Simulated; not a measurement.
# Relaxation around an Al vacancy in Al₂HgS₄

An Al vacancy in Al₂HgS₄, a crystal with space group Fd3̄m: charge state −1, in a supercell of 55 atoms. The atoms were relaxed with LDA.

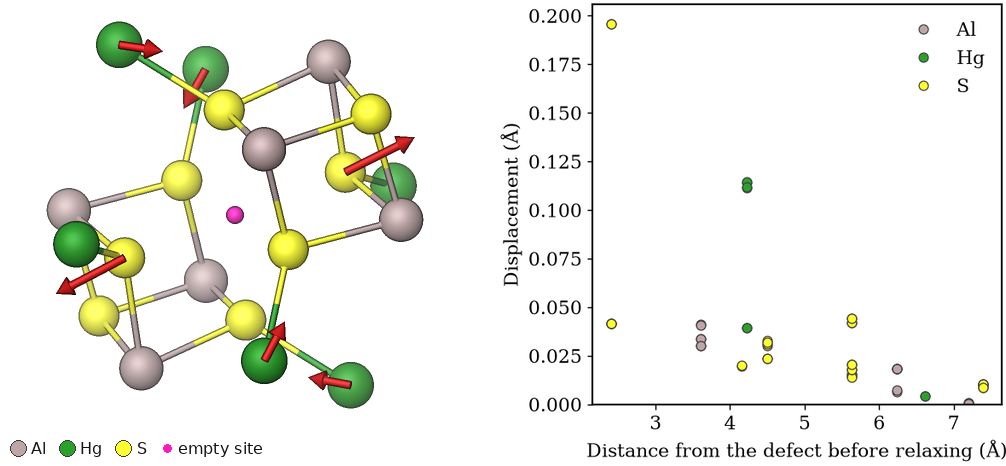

Left: the surroundings of the defect before relaxing, with arrows 8 times as long as the displacements. Right: how far each atom moves.

The nearest neighbours of the empty site are six S. Some of them move toward it and others away: S from 2.41 Å to 2.38–2.59 Å. The largest displacement is 0.20 Å; beyond 5.1 Å, half the shortest distance between a defect and its periodic image, no atom moves by more than 0.05 Å.

The run (relaxation of atoms, LDA, Al15Hg8S32, 55 atoms, charge -1, k-mesh 1×1×1, cutoff 420 eV) took 84 s on 4 threads of Arm Neoverse V2, shared host.
